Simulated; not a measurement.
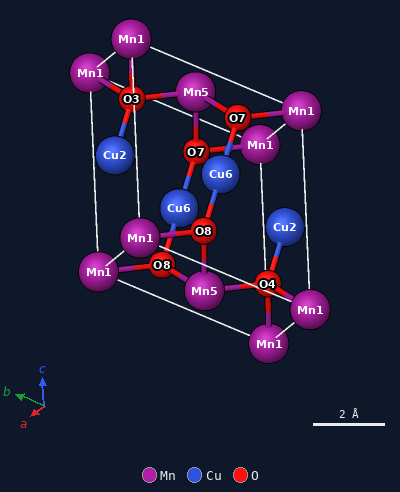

**Figure 1.** The structure as given in the input (ball-and-stick view of the cell of the calculation, seen at an oblique angle; atoms are numbered from 1 in the order of the input).

MnCuO2: single-point calculation

MnCuO2 (8 atoms in the cell), computed with DFT PBE+U, scalar-relativistic, plane waves, PAW, Ueff = 3.9 eV on Mn d; Ueff = 4 eV on Cu d, spin-polarised.

The structure derives from a Materials Project entry. Figures and captions count atoms from 1; the log counts them from 0 in places.

Input file:
```yaml
crystal:
  lattice:
    - [2.8846492803, -1.4722796658, 0.0254221772]
    - [2.8696876489, 4.3877542528, 0.0330447192]
    - [1.4690246178, 1.4687588565, 5.7983527052]
  atoms:
    - { symbol: Mn, position: [0.0, 0.0, 0.0], spin: 3.76 }
    - { symbol: Cu, position: [0.5, 0.0, 0.5], spin: -0.05 }
    - { symbol: O, position: [0.482683106, -0.1129235915, 0.8222224093] }
    - { symbol: O, position: [0.517316894, 0.1129235915, 0.1777775907] }
    - { symbol: Mn, position: [0.5, 0.5, 0.0], spin: -3.76 }
    - { symbol: Cu, position: [1.0, 0.5, 0.5], spin: 0.05 }
    - { symbol: O, position: [0.9826831064, 0.3870764075, 0.8222224096] }
    - { symbol: O, position: [1.0173168936, 0.6129235925, 0.1777775904] }
basis:
  ecutwfc: 420
  ecutrho_ratio: 4
kpoints:
  mp_grid: { grid: [8, 6, 4] }
  band_path: { path: [VBM, CBM], npoints: 2 }
hamiltonian:
  xc: pbe
  hubbard:
    sites:
      - { species: Mn, l: d, u_eff: 3.9 }
      - { species: Cu, l: d, u_eff: 4.0 }
scf:
  occupations: { method: gaussian, width: 0.05 }
  lower_state_search: "off"
output:
  forces: true
  stress: true
  eigenvalues: true
  populations: true
  hubbard: { sites: [{ species: Mn, l: d }, { species: Cu, l: d }] }
magnetization:
  spin_polarized: true
checkpoint:
  read: start.run
  write: ck
  compress: false
  write_wavefunctions: false
  write_every: 100000
```

Command:
```bash
dft run input.yaml --threads 4 --pin off --max-ram 10240MiB --backend cpu --events-out ev --progress --plain --runs-dir out
```

The program's output:
```
Mn: projections on atomic orbitals take those of the free atom [Ne] 3s2 3p6 3d5 4s2, of charge +0.00 (hamiltonian.pseudopotentials.projection_atoms); the dataset's partial waves leave at most 9.0e-7 of an orbital's norm unspanned inside its sphere
Cu: projections on atomic orbitals take those of the free atom [Ne] 3s2 3p6 3d10 4s1, of charge +0.00 (hamiltonian.pseudopotentials.projection_atoms); the dataset's partial waves leave at most 2.0e-6 of an orbital's norm unspanned inside its sphere
O: projections on atomic orbitals take those of the free atom [He] 2s2 2p4, of charge +0.00 (hamiltonian.pseudopotentials.projection_atoms); the dataset's partial waves leave at most 1.9e-8 of an orbital's norm unspanned inside its sphere
Engine: dft, aarch64-unknown-linux-gnu
Pseudopotentials: kind: paw
Pseudopotential: Mn, paw, valence charge 15, recommended cutoff 420 eV (normal), Mn.paw
Pseudopotential: Cu, paw, valence charge 19, recommended cutoff 420 eV (normal), Cu.paw
Pseudopotential: O, paw, valence charge 6, recommended cutoff 420 eV (normal), O.paw
Functional definition: PBE
  parameter kappa = 0.804
  parameter beta = 0.06672455060314922
  exchange = pbe_x(kappa = kappa, mu = beta*pi^2/3)
  correlation = pbe_c(beta = beta)
Crystal: 8 atoms, lattice volume = 97.620 Å³
Basis set: ecut = 420 eV, 1901 PW (Γ), exchange–correlation on 48×72×90 points (8 copies of the dense FFT grid, shifted against one another)
Bands: 60, of which v1, the nominal top of the filled ones, is band 46 counted from 1 (45 counted from 0)
Symmetry: 2 space group operations
Space group: P-1 (ITA 2), of the structure as read, at distance tolerance 4.6e-5 Å
Magnetic group: BNS 2.7 (UNI 7), of the structure as read, at distance tolerance 4.6e-5 Å
k-points: 100 of 192
Non-local potential: Mn, projectors of the file, l = 0: 3, l = 1: 2, l = 2: 3, l = 3: 1
Non-local potential: Cu, projectors of the file, l = 0: 3, l = 1: 2, l = 2: 3, l = 3: 1
Non-local potential: O, projectors of the file, l = 0: 2, l = 1: 2, l = 2: 1
PAW form: soft (Blöchl's): semilocal exchange-correlation on the pseudo side does not see the compensation charge
PAW one-centre angular grid: Mn, 590 points (default); XC on 64 Gauss nodes
PAW one-centre angular grid: Cu, 590 points (default); XC on 64 Gauss nodes
PAW one-centre angular grid: O, 110 points (default); XC on 64 Gauss nodes
Initial density: read from a saved state, or passed on in memory by an earlier SCF of this step, an earlier step, the calling program or the single point that the run made first
Starting moments: Σ|m| = 7.62 μB on 4 of 8 sites; this step starts from the density that it was given
Initial wavefunctions: pseudopotential atomic-orbital guess
Functional: x = pbe(κ = 0.804, μ = 0.2195149727645171), c = pbe(β = 0.06672455060314922)
the translation (0.5, 0.5, 0) carries every atom to within crystal.symmetry.tolerance of an atom of its element with the starting moment reversed, but both spin channels are solved: the run starts from a saved state that isn't shown to keep it, or this solve from the single point that its walk made first
iter 1 solved again at ethr=1.52e-7 eV; its pass at ethr=3.10e-3 eV (dr2=1.40e-4 eV) is discarded
SCF iter   1: F=—  HF=-23313.163510 eV  |F-HF|=—  |Δ(HF+E_count)|=         —  Δρ=3.43e-7 (↑3.43e-7 ↓3.43e-7)  dr2=2.71e-10  dr2_m=7.44e-12  M=0.000 μB ∫|m|=8.428 μB  β_m=0.30  ethr=1.52e-7  ⟨swp⟩=3.1  Hψ=72996  notcnv=0
eigensolver tolerance schedule: the retry pair's looser diagonalisation over-reported the residual by 516356.65 of it (diagonalisation noise at an unbounded share of the residual, at the tolerance the schedule requests for it); recorded, not acted on — ethr = c·dr2/N_el stays at c = 1.0e-1
preconditioner: auto → Resta (q_TF=auto, 2.701 Å⁻¹)  ε∞=7.6  [insulator: Δε(μ)=1.102 eV  Ē_g=11.328 eV  σ=0.050 eV  W_gap=1.00  n_scr=30 (ndim 8)  ℏωp=29.1 eV  f_vac=0.044  D(μ)=0.00/eV (n_scr^D=0)  ε∞_Penn≈7.6]
spin=Collinear: Resta preconditioning applied to the charge; magnetization (m = ρ↑ − ρ↓) channel mixes plain (no charge-response kernel on spin).
SCF iter   2: F=—  HF=-23313.163512 eV  |F-HF|=—  |Δ(HF+E_count)|=   1.81e-6  Δρ=1.48e-7 (↑1.47e-7 ↓1.48e-7)  dr2=4.60e-11  dr2_m=1.73e-12  M=0.000 μB ∫|m|=8.428 μB  β_m=0.26  ethr=1.00e-12  ⟨swp⟩=7.0  Hψ=46491  notcnv=0
SCF iter   3: F=-23313.163512 eV  HF=-23313.163512 eV  |F-HF|=1.09e-11  |Δ(HF+E_count)|=  7.28e-12  Δρ=8.36e-8 (↑8.32e-8 ↓8.36e-8)  dr2=1.48e-11  dr2_m=1.21e-12  M=0.000 μB ∫|m|=8.428 μB  ethr=1.00e-12  ⟨swp⟩=1.0  Hψ=24800  notcnv=0
SCF 1 converged in 3 iterations: F = -23313.163512 eV  dr2 = 1.48e-11
  greatest PAW one-centre occupation: 1.002 electrons in one spin orbital (limit 2), on the Mn atom at site 0 (counted from 0), in its partial waves of l = 1
NSCF: frozen V_eff on 112 k-points
the translation (0.5, 0.5, 0) carries every atom to within crystal.symmetry.tolerance of an atom of its element with the starting moment reversed, but both spin channels are solved: the SCF whose density it solves on was not solved under it
NSCF: frozen V_eff on 112 k-points
the translation (0.5, 0.5, 0) carries every atom to within crystal.symmetry.tolerance of an atom of its element with the starting moment reversed, but both spin channels are solved: the SCF whose density it solves on was not solved under it
NSCF: frozen V_eff on 112 k-points
the translation (0.5, 0.5, 0) carries every atom to within crystal.symmetry.tolerance of an atom of its element with the starting moment reversed, but both spin channels are solved: the SCF whose density it solves on was not solved under it
NSCF: frozen V_eff on 112 k-points
the translation (0.5, 0.5, 0) carries every atom to within crystal.symmetry.tolerance of an atom of its element with the starting moment reversed, but both spin channels are solved: the SCF whose density it solves on was not solved under it
NSCF: frozen V_eff on 112 k-points
the translation (0.5, 0.5, 0) carries every atom to within crystal.symmetry.tolerance of an atom of its element with the starting moment reversed, but both spin channels are solved: the SCF whose density it solves on was not solved under it
NSCF: frozen V_eff on 112 k-points
the translation (0.5, 0.5, 0) carries every atom to within crystal.symmetry.tolerance of an atom of its element with the starting moment reversed, but both spin channels are solved: the SCF whose density it solves on was not solved under it
NSCF: frozen V_eff on 100 k-points
the translation (0.5, 0.5, 0) carries every atom to within crystal.symmetry.tolerance of an atom of its element with the starting moment reversed, but both spin channels are solved: the SCF whose density it solves on was not solved under it
NSCF: frozen V_eff on 46 k-points
the translation (0.5, 0.5, 0) carries every atom to within crystal.symmetry.tolerance of an atom of its element with the starting moment reversed, but both spin channels are solved: the SCF whose density it solves on was not solved under it
NSCF: frozen V_eff on 41 k-points
the translation (0.5, 0.5, 0) carries every atom to within crystal.symmetry.tolerance of an atom of its element with the starting moment reversed, but both spin channels are solved: the SCF whose density it solves on was not solved under it
NSCF: frozen V_eff on 21 k-points
the translation (0.5, 0.5, 0) carries every atom to within crystal.symmetry.tolerance of an atom of its element with the starting moment reversed, but both spin channels are solved: the SCF whose density it solves on was not solved under it
NSCF: frozen V_eff on 21 k-points
the translation (0.5, 0.5, 0) carries every atom to within crystal.symmetry.tolerance of an atom of its element with the starting moment reversed, but both spin channels are solved: the SCF whose density it solves on was not solved under it
NSCF: frozen V_eff on 6 k-points
the translation (0.5, 0.5, 0) carries every atom to within crystal.symmetry.tolerance of an atom of its element with the starting moment reversed, but both spin channels are solved: the SCF whose density it solves on was not solved under it
NSCF: frozen V_eff on 14 k-points
the translation (0.5, 0.5, 0) carries every atom to within crystal.symmetry.tolerance of an atom of its element with the starting moment reversed, but both spin channels are solved: the SCF whose density it solves on was not solved under it
NSCF: frozen V_eff on 3 k-points
the translation (0.5, 0.5, 0) carries every atom to within crystal.symmetry.tolerance of an atom of its element with the starting moment reversed, but both spin channels are solved: the SCF whose density it solves on was not solved under it
SCF converged after 3 iterations
Magnetization: 0.0000 μB (46.0000 up, 46.0000 down)
Absolute magnetization: 8.4644 μB (∫|ρ↑−ρ↓|, with the PAW one-centre terms)
Spin contamination: 4.1528 ħ² per cell (⟨S²⟩ above its minimum at these occupations)
Per-site moments (μB) at R_I (Å): [(3.414230781449697, 0.805852057506196), (-0.0041035078598615354, 0.7700696381920145), (0.030448508392857253, 0.7700696381920145), (0.03044850839285702, 0.7700696381920147), (-3.414230792257578, 0.8058520594916961), (0.004103512760133095, 0.7700696388678409), (-0.03044850563341424, 0.7700696388678411), (-0.030448505633414294, 0.7700696388678409)]
Free energy (F): -23313.163512 eV
Harris-Foulkes:  -23313.163512 eV  (|F-HF|=1.09e-11)
Internal energy: -23313.163512 eV  (E = F + TS)
E sigma→0 (E₀):  -23313.163512 eV
Fermi energy:    9.762662 eV
--- Per-component energies (eV) ---
  E_band       = -1617.041909
  E_kinetic    = 1890.365556
  E_local      = -15651.237867  (includes V_loc(G=0)·N_el)
  E_nonlocal   = 1483.054023
  E_hartree    = 6634.263846
  E_xc         = -692.091748
  E_vxc        = -885.885673  (∫ρ·V_xc dr)
  E_hubbard    = 3.909832  (on-site DFT+U / exact-exchange correction)
  E_vhub       = -50.831301  (the Hubbard potential's part of the band-sum identity)
  E_paw        = -6574.959644  (= ΣΔE_a)
  E_vpaw       = -1671.044262  (= ΣTr[D̂ρ^β])
  E_aug_tail   = 0.010251  (compensation charges beyond the density's cutoff)
  E_ewald      = -10406.477761
  E_smearing   = -0.000000  (= −TS)
  E_closure    = 0.000000  (closes the sum)
  Σ components = -23313.163512   (vs F -23313.163512, Δ=0.00e0)
--- Forces (eV/Å), atoms counted from 1 ---
  atom   1  Mn     0.00000000     0.00000000     0.00000000
  atom   2  Cu     0.00000000     0.00000000     0.00000000
  atom   3  O     -0.00350304     0.00114122     0.00498404
  atom   4  O      0.00350304    -0.00114122    -0.00498404
  atom   5  Mn     0.00000000     0.00000000     0.00000000
  atom   6  Cu     0.00000000     0.00000000     0.00000000
  atom   7  O     -0.00350303     0.00114129     0.00498405
  atom   8  O      0.00350303    -0.00114129    -0.00498405
  max |Σ_I F_I| component: 0.00e0 eV/Å
--- Stress (GPa, compression-positive) ---
       -0.008328      -0.001090      -0.008309
       -0.001091      -0.049515       0.002043
       -0.008309       0.002043       0.014675
  P = ⅓ Tr σ = -0.0144 GPa (-0.144 kbar)
--- Band table (eV; the first three rows and the last of 200) ---
  k-point 0 ↑: bands = ["-101.0939", "-101.0877", "-72.4476", "-68.1082", "-58.5789", "-58.5682", "-58.4918", "-58.4807", "-58.4332", "-58.4297", "-41.2269", "-41.2101", "-41.0130", "-37.2054", "-37.1536", "-36.3460", "-9.6575", "-8.5911", "-8.4639", "-8.3150", "2.0753", "2.6116", "3.2881", "3.8101", "4.2208", "4.5946", "4.5947", "5.2732", "5.5722", "5.7078", "5.9991", "6.1993", "6.2824", "6.4008", "6.4691", "6.5462", "6.6257", "6.8535", "7.0822", "7.2016", "7.2956", "7.3255", "7.4598", "7.7785", "8.5960", "9.2122", "11.0552", "11.5650", "12.5946", "12.8938", "13.0701", "13.3207", "13.6379", "13.7668", "16.0629", "16.6642", "17.8176", "18.1892", "20.9831", "21.0040"]
  k-point 1 ↑: bands = ["-101.0939", "-101.0877", "-72.4475", "-68.1081", "-58.5789", "-58.5682", "-58.4918", "-58.4807", "-58.4332", "-58.4297", "-41.2269", "-41.2101", "-41.0130", "-37.2055", "-37.1537", "-36.3460", "-9.5876", "-8.6169", "-8.4456", "-8.4080", "2.3801", "2.7336", "3.3423", "3.7784", "4.1808", "4.3507", "4.8058", "5.0974", "5.3799", "5.6574", "5.8593", "5.9835", "6.1888", "6.2346", "6.3931", "6.4702", "6.5561", "6.7951", "6.8577", "7.2018", "7.4704", "7.6006", "7.9551", "8.0705", "8.6887", "9.0780", "10.9812", "12.1821", "12.4539", "12.8324", "13.0279", "13.4497", "13.6153", "13.7217", "15.6469", "16.1097", "17.7973", "18.9653", "20.7814", "21.1098"]
  k-point 2 ↑: bands = ["-101.0939", "-101.0877", "-72.4473", "-68.1079", "-58.5789", "-58.5682", "-58.4918", "-58.4807", "-58.4332", "-58.4297", "-41.2270", "-41.2102", "-41.0130", "-37.2055", "-37.1538", "-36.3460", "-9.5045", "-8.6398", "-8.5277", "-8.4160", "2.7224", "2.9729", "3.4208", "3.6633", "4.1656", "4.4049", "4.5895", "4.6401", "5.3855", "5.4777", "5.8674", "5.9755", "6.1098", "6.1396", "6.2338", "6.2676", "6.5376", "6.8497", "6.8534", "7.2018", "7.5822", "7.8154", "8.2907", "8.4605", "8.5859", "8.9741", "10.8875", "12.2956", "12.7916", "13.0007", "13.1816", "13.3990", "13.5124", "13.7544", "14.9572", "15.6723", "17.8888", "19.8411", "20.4879", "21.0026"]
  k-point 99 ↓: bands = ["-101.0939", "-101.0878", "-72.4461", "-68.1067", "-58.5787", "-58.5680", "-58.4921", "-58.4814", "-58.4354", "-58.4313", "-41.2252", "-41.2176", "-41.0252", "-37.2034", "-37.1651", "-36.3596", "-8.9866", "-8.5878", "-8.4828", "-8.4195", "2.1716", "2.7647", "3.5818", "3.7495", "4.1784", "4.2761", "4.5796", "4.8777", "5.5049", "5.5654", "5.7134", "5.7639", "6.1545", "6.2771", "6.3113", "6.4937", "6.6154", "6.6659", "7.0932", "7.1706", "7.1949", "7.2679", "7.6823", "8.2249", "8.7789", "9.0514", "11.0801", "12.7421", "12.8497", "12.8534", "13.1171", "13.2917", "13.4563", "13.7559", "15.6125", "16.6540", "18.1896", "18.8795", "20.3539", "21.1191"]
Occupation matrices written to [file]
--- Löwdin populations: 8 sites ---
  site symbol       q [e]    m [muB]
     0     Mn     13.5726     3.9423
     1     Cu     18.4470     0.0018
     2      O      6.8993     0.0411
     3      O      6.8993     0.0411
     4     Mn     13.5726    -3.9423
     5     Cu     18.4470    -0.0018
     6      O      6.8993    -0.0411
     7      O      6.8993    -0.0411
  spilling = 0.003951 (of n_electrons = 92.000000)
--- Occupation matrices: 4 shells (run DFT+U table (all-electron-ortho-atomic); ε = 1.31e-4) ---
  Mn0 d_3D: site group Ci (-1)
  Mn0 d_3D up     Tr n = 4.4925  λ = 0.520 0.983 0.995 0.997 0.997  [yz 0.64 Ag(1.00) | xz 0.65 Ag(1.00) | z2 0.38 Ag(1.00) | xy 0.63 Ag(1.00) | z2 0.59 Ag(1.00)]
  Mn0 d_3D dn     Tr n = 0.5659  λ = 0.051 0.060 0.076 0.129 0.249  [z2 0.84 Ag(1.00) | xy 0.64 Ag(1.00) | x2-y2 0.44 Ag(1.00) | x2-y2 0.51 Ag(1.00) | yz 0.66 Ag(1.00)]
  Cu1 d_3D: site group Ci (-1)
  Cu1 d_3D up     Tr n = 4.8631  λ = 0.887 0.987 0.996 0.997 0.997  [z2 0.99 Ag(1.00) | yz 0.69 Ag(1.00) | x2-y2 0.84 Ag(1.00) | xz 0.59 Ag(1.00) | xy 0.96 Ag(1.00)]
  Cu1 d_3D dn     Tr n = 4.8677  λ = 0.892 0.987 0.996 0.996 0.997  [z2 0.99 Ag(1.00) | yz 0.73 Ag(1.00) | xz 0.73 Ag(1.00) | x2-y2 0.99 Ag(1.00) | xy 0.98 Ag(1.00)]
  Mn4 d_3D: site group Ci (-1)
  Mn4 d_3D up     Tr n = 0.5659  λ = 0.051 0.060 0.076 0.129 0.249  [z2 0.84 Ag(1.00) | xy 0.64 Ag(1.00) | x2-y2 0.44 Ag(1.00) | x2-y2 0.51 Ag(1.00) | yz 0.66 Ag(1.00)]
  Mn4 d_3D dn     Tr n = 4.4925  λ = 0.520 0.983 0.995 0.997 0.997  [yz 0.64 Ag(1.00) | xz 0.65 Ag(1.00) | z2 0.38 Ag(1.00) | xy 0.63 Ag(1.00) | z2 0.59 Ag(1.00)]
  Cu5 d_3D: site group Ci (-1)
  Cu5 d_3D up     Tr n = 4.8677  λ = 0.892 0.987 0.996 0.996 0.997  [z2 0.99 Ag(1.00) | yz 0.73 Ag(1.00) | xz 0.73 Ag(1.00) | x2-y2 0.99 Ag(1.00) | xy 0.98 Ag(1.00)]
  Cu5 d_3D dn     Tr n = 4.8631  λ = 0.887 0.987 0.996 0.997 0.997  [z2 0.99 Ag(1.00) | yz 0.69 Ag(1.00) | x2-y2 0.84 Ag(1.00) | xz 0.59 Ag(1.00) | xy 0.96 Ag(1.00)]
  Tr n, λ and their labels are of the run-group-symmetrised matrices; stabiliser: 4 of 8 elements of G0×{1,Θ} (closed), max defect 8.0e-9 at τ = 2.8e-5
```

File populations.tsv:
```
# site	symbol	l	j	q_up	q_dn
# orbitals = lowdin
# n_electrons = 92.000000
# spilling = 0.003951
# projection_atom_Mn: [Ne] 3s2 3p6 3d5 4s2
# projection_atom_Cu: [Ne] 3s2 3p6 3d10 4s1
# projection_atom_O: [He] 2s2 2p4
0	Mn	0_3S	-	0.999531	0.999605
0	Mn	0_4S	-	0.239914	0.203794
0	Mn	1_3P	-	2.998428	2.998494
0	Mn	2_3D	-	4.519570	0.613258
1	Cu	0_3S	-	0.999101	0.999094
1	Cu	0_4S	-	0.359503	0.353140
1	Cu	1_3P	-	2.999444	2.999410
1	Cu	2_3D	-	4.866370	4.870934
2	O	0_2S	-	0.910185	0.901920
2	O	1_2P	-	2.560028	2.527203
3	O	0_2S	-	0.910185	0.901920
3	O	1_2P	-	2.560028	2.527203
4	Mn	0_3S	-	0.999605	0.999531
4	Mn	0_4S	-	0.203794	0.239914
4	Mn	1_3P	-	2.998494	2.998428
4	Mn	2_3D	-	0.613258	4.519570
5	Cu	0_3S	-	0.999094	0.999101
5	Cu	0_4S	-	0.353140	0.359503
5	Cu	1_3P	-	2.999410	2.999444
5	Cu	2_3D	-	4.870934	4.866370
6	O	0_2S	-	0.901920	0.910185
6	O	1_2P	-	2.527203	2.560028
7	O	0_2S	-	0.901920	0.910185
7	O	1_2P	-	2.527203	2.560028
```

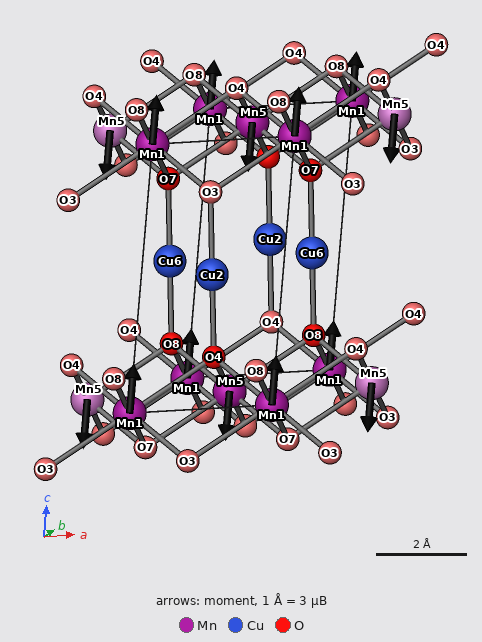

**Figure 2.** Magnetic moments of the sites as black arrows (ball-and-stick view of the cell of the calculation, seen slightly off an axis; neighbours outside the cell are drawn fainter; atoms are numbered from 1 in the order of the input); small moments hardly show. The run is collinear, so the axis drawn is arbitrary. Site moments: Mn5 (−3.41 μB); Mn1 (3.41 μB). They are counted near the atoms and needn't add up to the moment of the cell.

Summary:

```json
{"quantity": "outcome", "value": "converged"}
{"quantity": "space group (tolerance 0.01 Å)", "value": "P-1 (2)"}
{"quantity": "electrons treated", "value": "92"}
{"quantity": "free energy", "value": "−23313.1635 eV"}
{"quantity": "Fermi energy", "value": "9.763 eV"}
{"quantity": "gap on the k-point mesh", "value": "1.10 eV"}
{"quantity": "gap on the band path", "value": "1.09 eV"}
{"quantity": "net moment of the cell", "value": "0.00 μB"}
{"quantity": "integrated absolute moment", "value": "8.46 μB"}
{"quantity": "pressure", "value": "−0.01 GPa"}
{"quantity": "largest force (length of the vector)", "value": "0.006 eV/Å"}
{"quantity": "hardware", "value": "4 threads of Arm Neoverse V1, 24 GiB of memory available, shared host"}
{"quantity": "wall time", "value": "93 s (CPU time 6 min)"}
{"quantity": "peak memory", "value": "1.6 GiB"}
```

Remarks:

The program warns: the state was not tested for a lower one.
